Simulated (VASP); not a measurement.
# TePt with PBEsol: from relaxation to properties

How well does PBEsol reproduce what experiment finds for TePt? The cell is relaxed first, and properties follow on it. The steps: relaxing cell and atoms (PBEsol), single point with fields (PBEsol), band structure (PBEsol), density of states (PBEsol), volume scan with PBEsol, fit for PBEsol and vibrations at Γ (PBEsol). The start is a cell from a database of measured crystal structures.

Calculated with VASP 6.6.1; PBEsol; plane waves and PAW (Te, Pt).

**Measured values to reproduce.**

“Electronic and topological properties of the van der Waals layered superconductor PtTe” (2022, arxiv:2203.06655) reports for PtTe, ZrCl-type rhombohedral, by single crystal x-ray diffraction (flux-grown crystal, 200 K): lattice constant a (a, hexagonal setting) 3.9612 ± 0.0004 Å; lattice constant c (c, hexagonal setting) 19.815 ± 0.002 Å.

The database entry behind the starting cell differs from later determinations by our own check (c about 0.8 % long), so it need not match the best structure at ambient conditions.

### 1. Set-up

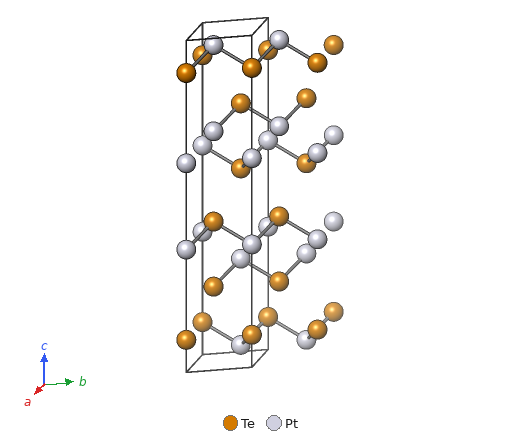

Start, viewed slightly off an axis; tellurium orange, platinum light grey. 1×2×1 cells are drawn. This picture shows the conventional cell, with its axes. Bonds to atoms that aren't drawn are left out. Some periodic images of atoms are drawn too.

As a file:

```xyz
4
Lattice="-3.9630 0.0000 0.0000 1.9815 -3.4321 0.0000 1.9815 1.1440 6.6600" Properties=species:S:1:pos:R:3 pbc="T T T"
Te    0.0000    0.0000    1.9580
Te    0.0000   -2.2880    4.7020
Pt   -1.9815   -1.1440    0.7326
Pt    1.9815   -1.1440    5.9274
```

### 2. Relaxing cell and atoms (PBEsol)

Properties are meant for the cell that this level of theory prefers, so cell and atoms are relaxed first (ISIF = 3) until forces and stress are small; EDIFFG sets the threshold. PBEsol restores the gradient expansion of exchange and is tuned for the cells of solids.

INCAR reads:

```
SYSTEM = TePt
PREC = Accurate
ENCUT = 400
EDIFF = 1E-06
NELM = 100
ISMEAR = 0
SIGMA = 0.05
LREAL = .FALSE.
ALGO = Normal
GGA = PS
NBANDS = 22
LASPH = .TRUE.
LORBIT = 11
LWAVE = .FALSE.
LCHARG = .FALSE.
KPAR = 4
IBRION = 2
NSW = 60
ISIF = 3
EDIFFG = -0.01
```

POSCAR reads:

```
TePt
1.0
   -3.9630000000      0.0000000000      0.0000000000
    1.9815000000     -3.4320586752      0.0000000000
    1.9815000000      1.1440195584      6.6600000000
Te Pt
2 2
Direct
    0.1960000000      0.0980000000      0.2940000000
    0.8040000000      0.9020000000      0.7060000000
    0.7400000000      0.3700000000      0.1100000000
    0.2600000000      0.6300000000      0.8900000000
```

KPOINTS reads:

```
Automatic mesh
0
Gamma
7 7 7
0 0 0
```

The projector-augmented-wave data sets are Te and Pt (PBE family, release 64).

On the command line:

```sh
> mpirun -np 4 vasp_std
```

Log:

```text
[banner, memory and clock lines left out]
running    4 mpi-ranks, on    1 nodes
 distrk:  each k-point on    1 cores,    4 groups
 distr:  one band on    1 cores,    1 groups

 POSCAR found type information on POSCAR TePt
 POSCAR found :  2 types and       4 ions
|                                                                             |
|               ----> ADVICE to this user running VASP <----                  |
|                                                                             |
|     You enforced a specific xc type in the INCAR file but a different       |
|     [... a line on the potential file left out ...]
|     I HOPE YOU KNOW WHAT YOU ARE DOING!                                     |
|                                                                             |

 LDA part: xc-table for (Slater+PW92), standard interpolation
 POSCAR, INCAR and KPOINTS ok, starting setup
 FFT: planning ... GRIDC
 FFT: planning ... GRID_SOFT
 FFT: planning ... GRID
 WAVECAR not read
 entering main loop
       N       E                     dE             d eps       ncg     rms          rms(c)
DAV:   1     0.140196689484E+03    0.14020E+03   -0.12203E+04  1936   0.104E+03
DAV:   2    -0.167906611928E+02   -0.15699E+03   -0.14688E+03  2318   0.214E+02
DAV:   3    -0.230342909766E+02   -0.62436E+01   -0.61398E+01  2370   0.427E+01
DAV:   4    -0.231238382281E+02   -0.89547E-01   -0.89495E-01  2346   0.576E+00
DAV:   5    -0.231253563284E+02   -0.15181E-02   -0.15180E-02  2412   0.693E-01    0.164E+01
DAV:   6    -0.225280415957E+02    0.59731E+00   -0.19889E+00  2110   0.116E+01    0.928E+00
DAV:   7    -0.224072312498E+02    0.12081E+00   -0.40575E-01  2002   0.563E+00    0.317E+00
DAV:   8    -0.223622859414E+02    0.44945E-01   -0.13238E-01  2104   0.308E+00    0.115E+00
DAV:   9    -0.223617453720E+02    0.54057E-03   -0.13263E-02  2264   0.710E-01    0.455E-01
DAV:  10    -0.223611660997E+02    0.57927E-03   -0.33172E-03  2200   0.397E-01    0.102E-01
DAV:  11    -0.223611296065E+02    0.36493E-04   -0.18103E-04  2252   0.818E-02    0.478E-02
DAV:  12    -0.223611295988E+02    0.77239E-08   -0.17241E-05  2296   0.290E-02    0.377E-02
DAV:  13    -0.223611285266E+02    0.10722E-05   -0.24030E-06  1686   0.122E-02    0.132E-02
DAV:  14    -0.223611280889E+02    0.43772E-06   -0.12604E-06  1166   0.724E-03
   1 F= -.22361128E+02 E0= -.22359763E+02  d E =-.223611E+02
 curvature:   0.00 expect dE= 0.000E+00 dE for cont linesearch  0.000E+00
 trial: gam= 0.00000 g(F)=  0.426E-03 g(S)=  0.320E-02 ort = 0.000E+00 (trialstep = 0.100E+01)
 search vector abs. value=  0.362E-02
 bond charge predicted
       N       E                     dE             d eps       ncg     rms          rms(c)
DAV:   1    -0.223914100650E+02   -0.30282E-01   -0.59929E-01  2014   0.588E+00    0.114E+00
DAV:   2    -0.223654713215E+02    0.25939E-01   -0.11912E-01  2026   0.312E+00    0.592E-01
DAV:   3    -0.223614345183E+02    0.40368E-02   -0.87946E-03  1978   0.848E-01    0.250E-01
DAV:   4    -0.223608965616E+02    0.53796E-03   -0.22872E-03  2206   0.218E-01    0.108E-01
DAV:   5    -0.223607815361E+02    0.11503E-03   -0.39311E-04  2112   0.132E-01    0.966E-02
DAV:   6    -0.223607968112E+02   -0.15275E-04   -0.10265E-04  2154   0.557E-02    0.456E-02
DAV:   7    -0.223607913869E+02    0.54243E-05   -0.13579E-05  2038   0.289E-02    0.327E-02
DAV:   8    -0.223607917717E+02   -0.38480E-06   -0.17156E-06  1430   0.843E-03
   2 F= -.22360792E+02 E0= -.22359464E+02  d E =0.336317E-03
[... from here on, the cycles between the ionic steps are left out ...]
   3 F= -.22361978E+02 E0= -.22360629E+02  d E =-.849425E-03
   4 F= -.22362614E+02 E0= -.22361258E+02  d E =-.636423E-03
   5 F= -.22362761E+02 E0= -.22361409E+02  d E =-.783318E-03
   6 F= -.22362976E+02 E0= -.22361639E+02  d E =-.214915E-03
   7 F= -.22363060E+02 E0= -.22361741E+02  d E =-.298691E-03
   8 F= -.22363151E+02 E0= -.22361844E+02  d E =-.916323E-04
   9 F= -.22363183E+02 E0= -.22361891E+02  d E =-.123624E-03
  10 F= -.22363185E+02 E0= -.22361891E+02  d E =-.125027E-03
  11 F= -.22363177E+02 E0= -.22361877E+02  d E =-.117966E-03
  12 F= -.22363184E+02 E0= -.22361888E+02  d E =-.124176E-03
  13 F= -.22363184E+02 E0= -.22361890E+02  d E =-.124700E-03
  14 F= -.22363194E+02 E0= -.22361899E+02  d E =-.954587E-05
 trial-energy change:   -0.000010  1 .order   -0.000010   -0.000012   -0.000008
 step:   0.8515(harm=  0.8515)  dis= 0.00074  next Energy=   -22.363202 (dE=-0.179E-04)
 bond charge predicted
       N       E                     dE             d eps       ncg     rms          rms(c)
DAV:   1    -0.223632195737E+02   -0.25170E-04   -0.30632E-03  1936   0.297E-01    0.292E-02
DAV:   2    -0.223632057080E+02    0.13866E-04   -0.11253E-04  2044   0.889E-02    0.218E-02
DAV:   3    -0.223632032768E+02    0.24312E-05   -0.68064E-06  2176   0.227E-02    0.759E-03
DAV:   4    -0.223632027641E+02    0.51274E-06   -0.23059E-06  1778   0.718E-03
  15 F= -.22363203E+02 E0= -.22361907E+02  d E =-.185421E-04
 curvature:  -0.43 expect dE=-0.400E-05 dE for cont linesearch -0.898E-06
 trial: gam=-0.00788 g(F)=  0.659E-05 g(S)=  0.266E-05 ort = 0.943E-05 (trialstep = 0.403E+00)
 search vector abs. value=  0.911E-05
 reached required accuracy - stopping structural energy minimisation
```

Run time: 85 s. Hardware: 4 MPI ranks of Intel Xeon 6975P-C (Granite Rapids), shared host; peak memory 0.93 GiB; 4.6 min of CPU time.

Lines that name or quote the potential files are left out of all logs, and their timing lines are given in words.

Parts of OUTCAR (step 2):

```text
ion  position               nearest neighbor table
   1  0.196  0.098  0.294-   3 2.60   3 2.60   3 2.60   4 3.53   4 3.53   4 3.53   2 3.57   2 3.57
                             2 3.57
   2  0.804  0.902  0.706-   4 2.60   4 2.60   4 2.60   3 3.53   3 3.53   3 3.53   1 3.57   1 3.57
                             1 3.57
   3  0.740  0.370  0.110-   1 2.60   1 2.60   1 2.60   4 2.72   4 2.72   4 2.72   2 3.53   2 3.53
                             2 3.53
   4  0.260  0.630  0.890-   2 2.60   2 2.60   2 2.60   3 2.72   3 2.72   3 2.72   1 3.53   1 3.53
                             1 3.53

  LATTYP: Found a trigonal (rhomboedric) cell.
 ALAT       =     7.0420680911
 COS(alpha) =     0.8416501308

 Subroutine GETGRP returns: Found 12 space group operations
 (whereof 12 operations were pure point group operations)

The static configuration has the point symmetry D_3d.

 Found     44 irreducible k-points:

   k-points           NKPTS =     44   k-points in BZ     NKDIM =     44   number of bands    NBANDS=     22

   dimension x,y,z NGX =    28 NGY =   28 NGZ =   48
   dimension x,y,z NGXF=    56 NGYF=   56 NGZF=   96

   ENCUT  =  400.0 eV  29.40 Ry    5.42 a.u.   6.46  6.46 11.48*2*pi/ulx,y,z

   NELECT =      32.0000    total number of electrons

 k-points in reciprocal lattice and weights: Automatic mesh
   0.00000000  0.00000000  0.00000000       0.003
   0.14285714 -0.00000000  0.00000000       0.017
   0.28571429 -0.00000000 -0.00000000       0.017
   0.42857143 -0.00000000  0.00000000       0.017
   0.00000000  0.14285714  0.00000000       0.017
   0.14285714  0.14285714  0.00000000       0.035
   0.28571429  0.14285714 -0.00000000       0.035
   0.42857143  0.14285714  0.00000000       0.017
   0.00000000  0.28571429  0.00000000       0.017
[...]
0.00000000  0.00000000  0.42857143       0.006
   0.14285714 -0.00000000  0.42857143       0.017

 average (electrostatic) potential at core
       1 -86.3654       2 -86.3654       3 -65.4194       4 -65.4194

 E-fermi :   8.3697

 k-point     1 :       0.0000    0.0000    0.0000
  band No.  band energies     occupation
    ...
      9       5.3684      2.00000
     10       5.3684      2.00000
     11       6.4738      2.00000
     12       6.4738      2.00000
     13       6.6943      2.00000
     14       9.0647      0.00000
     15       9.0647      0.00000
     16       9.3093      0.00000
     17       9.6506      0.00000
     18      11.3018      0.00000
    ...

 k-point     2 :       0.1429   -0.0000    0.0000
  band No.  band energies     occupation
    ...
     10       5.0302      2.00000
     11       6.4417      2.00000
     12       6.4799      2.00000
     13       6.7500      2.00000
     14       7.2807      2.00000
     15       9.3088      0.00000
     16       9.8087      0.00000
     17      10.1824      0.00000
     18      10.3446      0.00000
     19      10.7332      0.00000
    ...

 k-point     3 :       0.2857   -0.0000   -0.0000
  band No.  band energies     occupation
    ...
     11       5.6026      2.00000
     12       6.2162      2.00000
     13       6.3922      2.00000
     14       6.5847      2.00000
     15       8.0740      2.00000
     16       8.4435      0.03662
     17       9.6803      0.00000
     18      10.3079      0.00000
     19      11.5606      0.00000
     20      12.7581      0.00000
    ...

  Total        0.0102123      0.0102123     -0.0034425      0.0000000     -0.0000000      0.0000000
  in kB        0.1823279      0.1823279     -0.0614616      0.0000000     -0.0000000      0.0000000
  external PRESSURE =       0.1010648 kB  Pullay stress =       0.0000000 kB

  energy-cutoff  :      400.00
  volume of cell :       89.74
      direct lattice vectors                 reciprocal lattice vectors
    -3.954394167  0.000000000  0.000000000    -0.252883238 -0.146002205  0.100605101
     1.977197084 -3.424605805 -0.000000000     0.000000000 -0.292004411  0.050302550
     1.977197084  1.141535268  6.626569240     0.000000000 -0.000000000  0.150907651

 POSITION                                       TOTAL-FORCE (eV/Angst)
 -----------------------------------------------------------------------------------
      0.00000      0.00000      1.96286         0.000000     -0.000000      0.007330
      0.00000     -2.28307      4.66371         0.000000      0.000000     -0.007330
     -1.97720     -1.14154      0.72968        -0.000000      0.000000     -0.003824
      1.97720     -1.14154      5.89689         0.000000     -0.000000      0.003824
 -----------------------------------------------------------------------------------
    total drift:                               -0.000000     -0.000000     -0.000000

  FREE ENERGIE OF THE ION-ELECTRON SYSTEM (eV)
  ---------------------------------------------------
  free  energy   TOTEN  =       -22.3632027641 eV

  energy  without entropy=      -22.3606107327  energy(sigma->0) =      -22.36190675

 reached required accuracy - stopping structural energy minimisation

 total charge
# of ion       s       p       d       tot
------------------------------------------
    1        1.392   1.846   0.091   3.328
    2        1.392   1.846   0.091   3.328
    3        0.685   0.595   8.138   9.418
    4        0.685   0.595   8.138   9.418
--------------------------------------------------
tot          4.153   4.882  16.457  25.492

[... 3 further parts left out ...]
```

The k-mesh is coarse for a metal. The bonds form layers, held to each other by dispersion, which PBEsol lacks, so the spacing between them is unreliable. The PAW data sets were made with PBE, which is usual practice but a small mismatch for other functionals. The run keeps the 12 symmetry operations of its start, so it cannot find a distortion of lower symmetry.

Step by step:

| step | energy less that of the first step (eV) | largest force (eV/Å) | pressure (GPa) | volume (Å³) |
| --- | --- | --- | --- | --- |
| 1 | 0.0000 | 0.0497 | -0.52 | 90.58 |
| 2 | 0.0003 | 0.1443 | 0.82 | 89.62 |
| 3 | -0.0008 | 0.0898 | 0.09 | 90.14 |
| 4 | -0.0015 | 0.0499 | 0.05 | 90.04 |
| 5 | -0.0016 | 0.0452 | 0.01 | 89.97 |
| 6 | -0.0018 | 0.0276 | -0.09 | 89.97 |
| 7 | -0.0019 | 0.0056 | -0.21 | 89.96 |
| 8 | -0.0020 | 0.0049 | -0.13 | 89.87 |
| 9 | -0.0021 | 0.0171 | -0.01 | 89.76 |
| 10 | -0.0021 | 0.0147 | 0.00 | 89.77 |
| 11 | -0.0020 | 0.0111 | -0.06 | 89.82 |
| 12 | -0.0021 | 0.0134 | -0.05 | 89.79 |
| 13 | -0.0021 | 0.0165 | -0.03 | 89.78 |
| 14 | -0.0021 | 0.0106 | -0.01 | 89.76 |
| 15 | -0.0021 | 0.0073 | 0.01 | 89.74 |

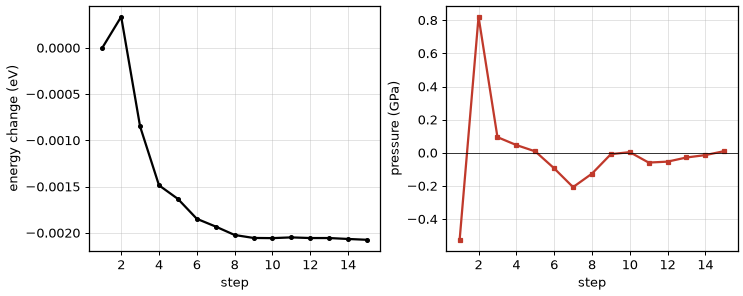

Energy and pressure along the relaxation.

| conventional cell, symmetrised | before | after | change |
| --- | --- | --- | --- |
| a (Å) | 3.963 | 3.954 | -0.2 % |
| b (Å) | 3.963 | 3.954 | -0.2 % |
| c (Å) | 19.980 | 19.880 | -0.5 % |
| volume (Å³/atom) | 22.65 | 22.43 | -0.9 % |

The atoms that moved most (Å, as changes of fractional coordinates times the final cell):

| atom | dx | dy | dz | length |
| --- | --- | --- | --- | --- |
| Te1 | 0.000 | 0.000 | 0.015 | 0.015 |
| Te2 | 0.000 | 0.000 | -0.015 | 0.015 |

Final coordinates:

```xyz
4
Lattice="-3.9544 0.0000 0.0000 1.9772 -3.4246 0.0000 1.9772 1.1415 6.6266" Properties=species:S:1:pos:R:3 pbc="T T T"
Te    0.0000    0.0000    1.9629
Te    0.0000   -2.2831    4.6637
Pt   -1.9772   -1.1415    0.7297
Pt    1.9772   -1.1415    5.8969
```

Numbers from this step:

```
electrons                       : 32
bands                           : 22
irreducible k-points            : 44
symmetry operations             : 12
free energy (TOTEN)             : -22.36 eV
energy at zero smearing         : -22.36 eV
Fermi energy                    : 8.370 eV
pressure                        : 0.01011 GPa
metallic                        : yes
SCF cycles over all ionic steps : 83
```

It ends with a largest force of 0.007 eV/Å and a pressure of 0.01 GPa. The volume lies -0.9 % from that of the database's start, which holds the thermal and zero-point expansion of its experiment.

[end of part 1 of 5]

[Lines on the potential files, build, host, timing and source positions are cut from VASP's logs without a mark.]

[Logs are printed without paths, hosts, clocks, repeated set-up lines and the standing remarks that a program may print on its own settings, such as how far it seeks lower states.]

[Hosts, paths, dates, database ids (printed as entryN), source tags and the programs' standing remarks are cut or masked in the printed files.]

[A measured line is paired with the nearest computed mode of its activity, which favours agreement.]

[In band tables of VASP the shares of atoms and orbitals are scaled to a sum of 1 inside the atoms' spheres.]
